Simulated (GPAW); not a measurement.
# TlBr: electron bands

TlBr, cubic, space group Pm3̄m (No. 221), a = 3.980 Å. These bands were taken from a PBE calculation by GPAW (a plane-wave cutoff of 450 eV). Dots are the computed points. Zero is the top of the valence band.

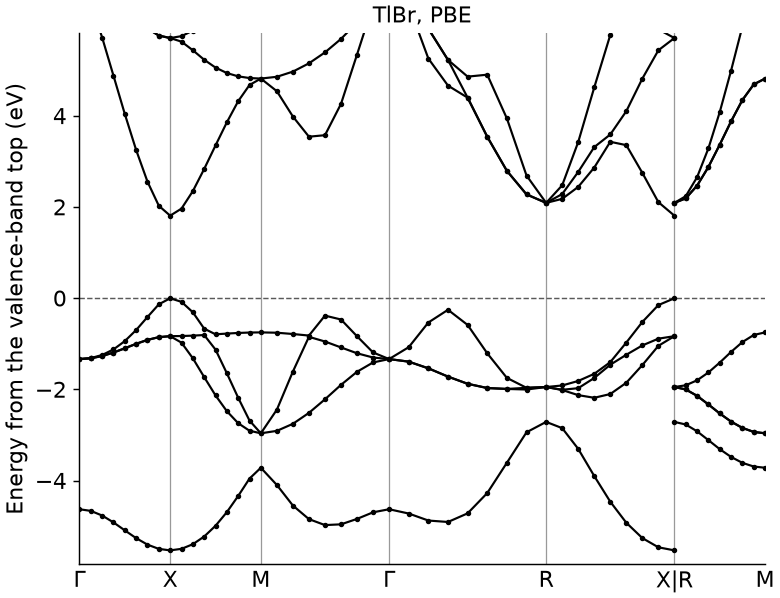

**Where on the path is the highest filled state?** At X.

**Where does the lowest empty state lie?** At X.

**Is the gap on this path direct, and how large is it?** Direct, 1.81 eV.

Gaps from PBE tend to fall short of measured ones, often by a third or more. Spin–orbit coupling is left out; with Tl in the crystal it would split and shift some of these bands, gaps included.

Measured cost of this study's runs, whether or not they are used above (GPAW, PBE, TlBr, 2 atoms, cutoff 450 eV), all on 4 MPI ranks of Intel Xeon Platinum 8559C (Emerald Rapids), shared host:

| run | k-mesh | wall time |
| --- | --- | --- |
| SCF | 6×6×6 | 4.5 s |
| bands | – | 5.5 s |

Each time is that of one step. Some steps read the files of earlier runs, which need not all be listed here.
